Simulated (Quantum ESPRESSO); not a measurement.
# TePb (Fm-3m): a volume series of phonon spectra, part 5 of 8

Wanted: mode Grüneisen parameters of TePb and a free-energy fit over volumes.

Quantum ESPRESSO 7.5; DFT LDA, scalar-relativistic, plane waves, GBRV ultrasoft pseudopotentials.

So far. Step 4 (Self-consistent run): On a basis chosen for the relaxed cell the pressure is 0.01 GPa, small enough for phonons. Step 5 (Born charges and dielectric tensor): The Born charges sum to zero within 0.64 e; the rest is removed before use. Acoustic frequencies in this log differ from zero by the error of the sum rule, which ph.x does not impose.

## (6) Forces on a displaced cell, k-mesh 4×4×4

System of this step: TePb. It takes space group Imm2 (No. 44, orthorhombic). The conventional cell has a = 9.016 Å, b = 12.750 Å, c = 9.016 Å, α = 90.00°, β = 90.00°, γ = 90.00°. Te has 6 Pb at 3.19 Å nearest. Nearest to Te lie 6 Pb at 3.17 to 3.19 Å. Nearest to Te lie 6 Pb at 3.19 to 3.20 Å. Pb has 6 Te at 3.17 to 3.20 Å nearest. Nearest to Pb lie 6 Te at 3.19 Å. Farther neighbours and most contacts between anions are not listed.

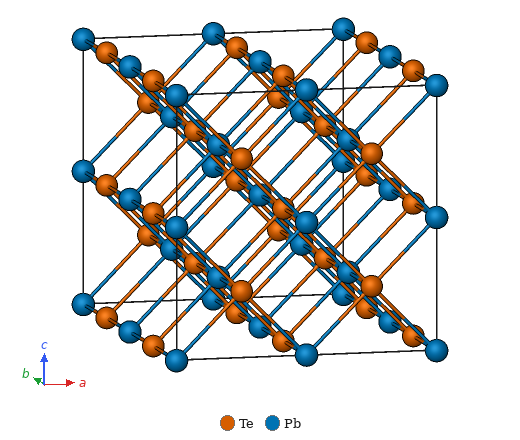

The cell of this step (tellurium orange, lead blue). Some periodic images of atoms are drawn too.

The input, disp-00002.in:

```
&control
   calculation = 'scf'
   prefix = 'x'
   outdir = './tmp'
   pseudo_dir = './pseudo'
   tprnfor = .true.
   disk_io = 'none'
/
&system
   ibrav = 0
   nat = 16
   ntyp = 2
   ecutwfc = 40.0
   ecutrho = 240.0
   occupations = 'fixed'
   nbnd = 82
/
&electrons
   conv_thr = 1.0d-11
   mixing_beta = 0.7
   electron_maxstep = 100
/
ATOMIC_SPECIES
 Te    127.6000  Te.upf
 Pb    207.2000  Pb.upf
CELL_PARAMETERS angstrom
     0.000000000    6.374936084    6.374936084
     6.374936084    0.000000000    6.374936084
     6.374936084    6.374936084    0.000000000
ATOMIC_POSITIONS crystal
 Te     0.250000000   0.250000000   0.250000000
 Te     0.750000000   0.250000000   0.250000000
 Te     0.250000000   0.750000000   0.250000000
 Te     0.750000000   0.750000000   0.250000000
 Te     0.250000000   0.250000000   0.750000000
 Te     0.750000000   0.250000000   0.750000000
 Te     0.250000000   0.750000000   0.750000000
 Te     0.750000000   0.750000000   0.750000000
 Pb     0.002218396   0.000000000   0.000000000
 Pb     0.500000000   0.000000000   0.000000000
 Pb     0.000000000   0.500000000   0.000000000
 Pb     0.500000000   0.500000000   0.000000000
 Pb     0.000000000   0.000000000   0.500000000
 Pb     0.500000000   0.000000000   0.500000000
 Pb     0.000000000   0.500000000   0.500000000
 Pb     0.500000000   0.500000000   0.500000000
K_POINTS automatic
 4 4 4 0 0 0
```

Launch:

```sh
> OMP_NUM_THREADS=1 mpirun -n 4 pw.x -nk 4 -in disp-00002.in > disp-00002.out
```

What it wrote:

```text
[banner, memory and clock lines left out]
Program PWSCF v.7.5

     Message from routine setup:
     using ibrav=0 with symmetry is DISCOURAGED, use correct ibrav instead

     G-vector sticks info

     bravais-lattice index     =            0
     lattice parameter (alat)  =      17.0369  a.u.
     unit-cell volume          =    3496.6656 (a.u.)^3
     number of atoms/cell      =           16
     number of atomic types    =            2
     number of electrons       =       160.00
     number of Kohn-Sham states=           82
     kinetic-energy cutoff     =      40.0000  Ry
     charge density cutoff     =     240.0000  Ry
     scf convergence threshold =      1.0E-11
     mixing beta               =       0.7000
     number of iterations used =            8  plain     mixing
     Exchange-correlation= SLA  PZ   NOGX NOGC
                           (   1   1   0   0   0   0   0)

     celldm(1)=  17.036866  celldm(2)=   0.000000  celldm(3)=   0.000000
     celldm(4)=   0.000000  celldm(5)=   0.000000  celldm(6)=   0.000000

     crystal axes: (cart. coord. in units of alat)
               a(1) = (   0.000000   0.707107   0.707107 )
               a(2) = (   0.707107   0.000000   0.707107 )
               a(3) = (   0.707107   0.707107   0.000000 )

     reciprocal axes: (cart. coord. in units 2 pi/alat)
               b(1) = ( -0.707107  0.707107  0.707107 )
               b(2) = (  0.707107 -0.707107  0.707107 )
               b(3) = (  0.707107  0.707107 -0.707107 )

     PseudoPot. # 1 for Te read from file:
     ./pseudo/Te.upf
     Pseudo is Ultrasoft + core correction, Zval =  6.0
     Using radial grid of  891 points,  5 beta functions with:
                l(1) =   0
                l(2) =   0
                l(3) =   1
                l(4) =   1
                l(5) =   2
     Q(r) pseudized with  6 coefficients,  rinner =    1.800   1.800   1.800
                                                       1.800   1.800

     PseudoPot. # 2 for Pb read from file:
     ./pseudo/Pb.upf
     Pseudo is Ultrasoft + core correction, Zval = 14.0
     Using radial grid of  899 points,  6 beta functions with:
                l(1) =   0
                l(2) =   0
                l(3) =   1
                l(4) =   1
                l(5) =   2
                l(6) =   2
     Q(r) pseudized with  6 coefficients,  rinner =    1.000   1.000   1.000
                                                       1.000   1.000

     atomic species   valence    mass     pseudopotential
     Te                6.00   127.60000     Te( 1.00)
     Pb               14.00   207.20000     Pb( 1.00)

      4 Sym. Ops. (no inversion) found

   Cartesian axes

     site n.     atom                  positions (alat units)
         1        Te     tau(   1) = (   0.3535534   0.3535534   0.3535534  )
         2        Te     tau(   2) = (   0.3535534   0.7071068   0.7071068  )
         3        Te     tau(   3) = (   0.7071068   0.3535534   0.7071068  )
         4        Te     tau(   4) = (   0.7071068   0.7071068   1.0606602  )
         5        Te     tau(   5) = (   0.7071068   0.7071068   0.3535534  )
         6        Te     tau(   6) = (   0.7071068   1.0606602   0.7071068  )
         7        Te     tau(   7) = (   1.0606602   0.7071068   0.7071068  )
         8        Te     tau(   8) = (   1.0606602   1.0606602   1.0606602  )
         9        Pb     tau(   9) = (   0.0000000   0.0015686   0.0015686  )
        10        Pb     tau(  10) = (   0.0000000   0.3535534   0.3535534  )
        11        Pb     tau(  11) = (   0.3535534   0.0000000   0.3535534  )
        12        Pb     tau(  12) = (   0.3535534   0.3535534   0.7071068  )
        13        Pb     tau(  13) = (   0.3535534   0.3535534   0.0000000  )
        14        Pb     tau(  14) = (   0.3535534   0.7071068   0.3535534  )
        15        Pb     tau(  15) = (   0.7071068   0.3535534   0.3535534  )
        16        Pb     tau(  16) = (   0.7071068   0.7071068   0.7071068  )

     number of k points=    18
                       cart. coord. in units 2pi/alat
        k(    1) = (   0.0000000   0.0000000   0.0000000), wk =   0.0312500
        k(    2) = (   0.1767767   0.1767767  -0.1767767), wk =   0.1250000
        k(    3) = (  -0.3535534  -0.3535534   0.3535534), wk =   0.0625000
        k(    4) = (   0.3535534   0.0000000   0.0000000), wk =   0.0625000
        k(    5) = (  -0.1767767  -0.5303301   0.5303301), wk =   0.1250000
        k(    6) = (   0.0000000  -0.3535534   0.3535534), wk =   0.0625000
        k(    7) = (  -0.7071068   0.0000000   0.0000000), wk =   0.0312500
        k(    8) = (  -0.7071068   0.3535534   0.0000000), wk =   0.1250000
        k(    9) = (   0.1767767   0.1767767   0.1767767), wk =   0.1250000
        k(   10) = (  -0.3535534  -0.3535534  -0.3535534), wk =   0.0625000
        k(   11) = (   0.0000000   0.3535534  -0.0000000), wk =   0.1250000
        k(   12) = (  -0.5303301  -0.1767767  -0.5303301), wk =   0.2500000
        k(   13) = (   0.5303301   0.1767767  -0.5303301), wk =   0.2500000
        k(   14) = (   0.1767767   0.5303301   0.5303301), wk =   0.1250000
        k(   15) = (  -0.3535534  -0.0000000  -0.3535534), wk =   0.2500000
        k(   16) = (  -0.0000000   0.3535534   0.3535534), wk =   0.0625000
        k(   17) = (  -0.0000000  -0.7071068   0.0000000), wk =   0.0625000
        k(   18) = (   0.3535534  -0.7071068   0.0000000), wk =   0.0625000

     Dense  grid:   219363 G-vectors     FFT dimensions: (  90,  90,  90)

     Smooth grid:   119541 G-vectors     FFT dimensions: (  72,  72,  72)

     Check: negative core charge=   -0.000002

     Initial potential from superposition of free atoms

     starting charge     159.9842, renormalised to     160.0000

     negative rho (up, down):  1.291E-01 0.000E+00
     Starting wfcs are  104 randomized atomic wfcs

     per-process dynamical memory:   278.3 Mb

     Self-consistent Calculation

     iteration #  1     ecut=    40.00 Ry     beta= 0.70
     Davidson diagonalization with overlap
     ethr =  1.00E-02,  avg # of iterations =  2.0

     Threshold (ethr) on eigenvalues was too large:
     Diagonalizing with lowered threshold

     Davidson diagonalization with overlap
     ethr =  1.51E-04,  avg # of iterations =  2.0

     negative rho (up, down):  1.241E-01 0.000E+00

     total energy              =   -1524.90015503 Ry
     estimated scf accuracy    <       0.22954415 Ry

     iteration #  2     ecut=    40.00 Ry     beta= 0.70
     Davidson diagonalization with overlap
     ethr =  1.43E-04,  avg # of iterations =  4.7

     negative rho (up, down):  1.266E-01 0.000E+00

[...]
ethr =  1.02E-09,  avg # of iterations =  9.2

     negative rho (up, down):  1.280E-01 0.000E+00

     total energy              =   -1524.99160483 Ry
     estimated scf accuracy    <       0.00000029 Ry

     iteration # 11     ecut=    40.00 Ry     beta= 0.70
     Davidson diagonalization with overlap
     ethr =  1.81E-10,  avg # of iterations =  7.7

     negative rho (up, down):  1.279E-01 0.000E+00

     total energy              =   -1524.99160493 Ry
     estimated scf accuracy    <       0.00000002 Ry

     iteration # 12     ecut=    40.00 Ry     beta= 0.70
     Davidson diagonalization with overlap
     ethr =  1.18E-11,  avg # of iterations = 12.9

     negative rho (up, down):  1.279E-01 0.000E+00

     total energy              =   -1524.99160495 Ry
     estimated scf accuracy    <          5.0E-09 Ry

     iteration # 13     ecut=    40.00 Ry     beta= 0.70
     Davidson diagonalization with overlap
     ethr =  3.10E-12,  avg # of iterations =  8.4

     negative rho (up, down):  1.279E-01 0.000E+00

     total energy              =   -1524.99160495 Ry
     estimated scf accuracy    <          7.1E-10 Ry

     iteration # 14     ecut=    40.00 Ry     beta= 0.70
     Davidson diagonalization with overlap
     ethr =  4.41E-13,  avg # of iterations = 11.1

     negative rho (up, down):  1.279E-01 0.000E+00

     total energy              =   -1524.99160495 Ry
     estimated scf accuracy    <          7.5E-10 Ry

     iteration # 15     ecut=    40.00 Ry     beta= 0.70
     Davidson diagonalization with overlap
     ethr =  4.41E-13,  avg # of iterations =  3.2

     negative rho (up, down):  1.279E-01 0.000E+00

     total energy              =   -1524.99160495 Ry
     estimated scf accuracy    <          6.0E-11 Ry

     iteration # 16     ecut=    40.00 Ry     beta= 0.70
     Davidson diagonalization with overlap
     ethr =  1.00E-13,  avg # of iterations =  8.2

     negative rho (up, down):  1.279E-01 0.000E+00

     total energy              =   -1524.99160495 Ry
     estimated scf accuracy    <          1.0E-11 Ry

     iteration # 17     ecut=    40.00 Ry     beta= 0.70
     Davidson diagonalization with overlap
     ethr =  1.00E-13,  avg # of iterations =  1.8

     negative rho (up, down):  1.279E-01 0.000E+00

     End of self-consistent calculation

          k = 0.0000 0.0000 0.0000 ( 15065 PWs)   bands (ev):

    -9.0408  -9.0408  -9.0407  -8.9783  -8.9783  -8.9782  -8.9782  -8.9782
    -8.9782  -8.9782  -8.9782  -8.9616  -8.9616  -8.9573  -8.9573  -8.9573
    -8.9480  -8.9480  -8.9480  -8.9449  -8.9449  -8.9449  -8.9424  -8.9424
    -8.9424  -8.9424  -8.9237  -8.9237  -8.9237  -8.9237  -8.9237  -8.9237
    -8.9237  -8.9237  -8.9132  -8.9132  -8.9131  -8.9131  -8.9131  -8.9131
    -4.6932  -3.1563  -3.1561  -3.1558  -3.1557  -2.8666  -2.8665  -2.8664
    -1.1593  -1.1592  -1.1592  -1.1591   0.2408   0.2408   0.2409   2.0851
     2.9026   2.9026   2.9028   4.7027   4.7028   4.7028   4.7028   4.7029
     4.7030   6.2469   6.2473   6.2474   6.7492   6.7493   6.7493   6.7493
     6.7494   6.7494   6.7494   6.7495   7.7355   7.7356   7.7357   7.7358
     8.2673   8.2674

          k = 0.1768 0.1768-0.1768 ( 14896 PWs)   bands (ev):

    -9.0312  -9.0311  -9.0311  -8.9866  -8.9865  -8.9864  -8.9756  -8.9756
    -8.9734  -8.9734  -8.9734  -8.9636  -8.9636  -8.9538  -8.9538  -8.9538
    -8.9519  -8.9518  -8.9518  -8.9444  -8.9427  -8.9423  -8.9423  -8.9409
    -8.9408  -8.9408  -8.9270  -8.9270  -8.9270  -8.9270  -8.9268  -8.9226
    -8.9226  -8.9226  -8.9167  -8.9167  -8.9167  -8.9153  -8.9153  -8.9153
    -4.5519  -3.5508  -3.1311  -3.1288  -3.1269  -2.9267  -2.9249  -2.9228
[...]
8.7836   9.1757

          k =-0.3536-0.3536 0.3536 ( 14932 PWs)   bands (ev):

[...]
9.7695   9.7695

          k = 0.3536 0.0000 0.0000 ( 14920 PWs)   bands (ev):

[...]
8.8581   8.8618

          k =-0.1768-0.5303 0.5303 ( 14929 PWs)   bands (ev):

[...]
8.8562   9.2371

          k = 0.0000-0.3536 0.3536 ( 14923 PWs)   bands (ev):

[...]
8.8942   8.8943

          k =-0.7071 0.0000 0.0000 ( 14916 PWs)   bands (ev):

[...]
9.3207   9.3233

          k =-0.7071 0.3536 0.0000 ( 14964 PWs)   bands (ev):

[...]
9.1295   9.1303

          k = 0.1768 0.1768 0.1768 ( 14896 PWs)   bands (ev):

[...]
8.7835   9.1757

          k =-0.3536-0.3536-0.3536 ( 14932 PWs)   bands (ev):

[...]
9.7683   9.7707

          k = 0.0000 0.3536-0.0000 ( 14920 PWs)   bands (ev):

[...]
8.8600   8.8605

          k =-0.5303-0.1768-0.5303 ( 14929 PWs)   bands (ev):

[...]
8.8561   9.2371

          k = 0.5303 0.1768-0.5303 ( 14929 PWs)   bands (ev):

[...]
8.8561   9.2371

          k = 0.1768 0.5303 0.5303 ( 14929 PWs)   bands (ev):

[...]
8.8560   9.2371

          k =-0.3536-0.0000-0.3536 ( 14923 PWs)   bands (ev):

[...]
8.8942   8.8944

          k =-0.0000 0.3536 0.3536 ( 14923 PWs)   bands (ev):

[...]
8.8942   8.8942

          k =-0.0000-0.7071 0.0000 ( 14916 PWs)   bands (ev):

[...]
9.3228   9.3258

          k = 0.3536-0.7071 0.0000 ( 14964 PWs)   bands (ev):

[...]
-8.9465  -8.9464  -8.9464  -8.9463  -8.9358  -8.9355  -8.9355  -8.9353
    -8.9339  -8.9339  -8.9338  -8.9337  -8.9300  -8.9299  -8.9298  -8.9296
    -8.9287  -8.9286  -8.9285  -8.9285  -8.9184  -8.9184  -8.9184  -8.9183
    -3.8096  -3.8043  -3.7974  -3.7924  -2.8753  -2.8735  -2.8644  -2.8627
    -0.6530  -0.6514  -0.6513  -0.6497   0.2562   0.2573   0.2606   0.2617
     3.8447   3.8488   3.8498   3.8541   4.6397   4.6436   4.6469   4.6509
     5.0422   5.0459   5.0468   5.0509   6.1206   6.1235   6.1242   6.1271
     6.5676   6.5697   6.5720   6.5742   7.2145   7.2152   7.2166   7.2171
     9.1300   9.1304

     highest occupied, lowest unoccupied level (ev):     7.7358    8.2673

!    total energy              =   -1524.99160495 Ry
     estimated scf accuracy    <          1.9E-12 Ry

     The total energy is the sum of the following terms:
     one-electron contribution =    -352.15253508 Ry
     hartree contribution      =     275.58380584 Ry
     xc contribution           =    -620.48566940 Ry
     ewald contribution        =    -827.93720632 Ry

     convergence has been achieved in  17 iterations

     negative rho (up, down):  1.279E-01 0.000E+00

     Forces acting on atoms (cartesian axes, Ry/au):

     atom    1 type  1   force =    -0.00000020   -0.00004445   -0.00004445
     atom    2 type  1   force =    -0.00000374   -0.00005663   -0.00005663
     atom    3 type  1   force =     0.00000000    0.00032738   -0.00005711
     atom    4 type  1   force =    -0.00000000   -0.00005629    0.00027872
     atom    5 type  1   force =     0.00000000   -0.00005711    0.00032738
     atom    6 type  1   force =    -0.00000000    0.00027872   -0.00005629
     atom    7 type  1   force =     0.00000374   -0.00005663   -0.00005663
     atom    8 type  1   force =     0.00000020   -0.00004445   -0.00004445
     atom    9 type  2   force =     0.00000000   -0.00143294   -0.00143294
     atom   10 type  2   force =     0.00000000    0.00042791    0.00042791
     atom   11 type  2   force =     0.00035208    0.00002422    0.00007564
     atom   12 type  2   force =    -0.00035208    0.00007564    0.00002422
     atom   13 type  2   force =     0.00035208    0.00007564    0.00002422
     atom   14 type  2   force =    -0.00035208    0.00002422    0.00007564
     atom   15 type  2   force =     0.00000000   -0.00027635   -0.00027635
     atom   16 type  2   force =    -0.00000000    0.00079113    0.00079113

     Total force =     0.002608     Total SCF correction =     0.000008
     Message from routine punch:
     Nothing written, as per user request (disk_io='none')
```

Wall time 7.3 min (4 MPI ranks of Arm Neoverse V2, shared host); 29 min of CPU time.

Numbers from this step:

* gap on the k-mesh: 0.5315 eV

At this level the gap is 0.53 eV on the k-mesh of the self-consistent run, which can miss the band edges.

## (7) Forces on a displaced cell, k-mesh 4×4×4 (run 2)

One atom (for the harmonic constants) or a pair of atoms (for the cubic ones) is moved by a few hundredths of an ångström; the forces on all atoms give a column of force constants. The threshold is tight because the forces are small.

disp-00001.in, as its differences from disp-00002.in of step 6:

```diff
@@ -30,3 +30,3 @@
 ATOMIC_POSITIONS crystal
- Te     0.250000000   0.250000000   0.250000000
+ Te     0.252218396   0.250000000   0.250000000
  Te     0.750000000   0.250000000   0.250000000
@@ -38,3 +38,3 @@
  Te     0.750000000   0.750000000   0.750000000
- Pb     0.002218396   0.000000000   0.000000000
+ Pb     0.000000000   0.000000000   0.000000000
  Pb     0.500000000   0.000000000   0.000000000
```

Launch:

```sh
> OMP_NUM_THREADS=1 mpirun -n 4 pw.x -nk 4 -in disp-00001.in > disp-00001.out
```

What it wrote:

```text
[banner, memory and clock lines left out]
Program PWSCF v.7.5

     Message from routine setup:
     using ibrav=0 with symmetry is DISCOURAGED, use correct ibrav instead

     G-vector sticks info

     bravais-lattice index     =            0
     lattice parameter (alat)  =      17.0369  a.u.
     unit-cell volume          =    3496.6656 (a.u.)^3
     number of atoms/cell      =           16
     number of atomic types    =            2
     number of electrons       =       160.00
[...]
atom    1 type  1   force =     0.00000000   -0.00194001   -0.00194001
     atom    2 type  1   force =     0.00000000    0.00024210    0.00024210
     atom    3 type  1   force =     0.00008132    0.00008546    0.00016069
[...]
atom   15 type  2   force =    -0.00000249   -0.00005715   -0.00005715
     atom   16 type  2   force =    -0.00000007   -0.00004400   -0.00004400

     Total force =     0.003102     Total SCF correction =     0.000010
     Message from routine punch:
     Nothing written, as per user request (disk_io='none')
[key lines of the parts left out:]
!    total energy              =   -1524.99158884 Ry
convergence has been achieved in  16 iterations
```

Elapsed: 8.3 min, on 4 MPI ranks; 33 min of CPU time.

(Continued in part 6 of 8.)

[Logs are printed without paths, hosts, clocks, repeated set-up lines and the standing remarks that a program may print on its own settings, such as how far it seeks lower states.]

[Hosts, paths, dates, database ids (printed as entryN), source tags and the programs' standing remarks are cut or masked in the printed files.]

[A step with changed settings may run another functional than the one named; its input shows which.]

[Pressures of single members of a volume series are the stress at the run's cutoff; with an incomplete basis they can lie off −dE/dV of the same runs, and they are not shown converged.]
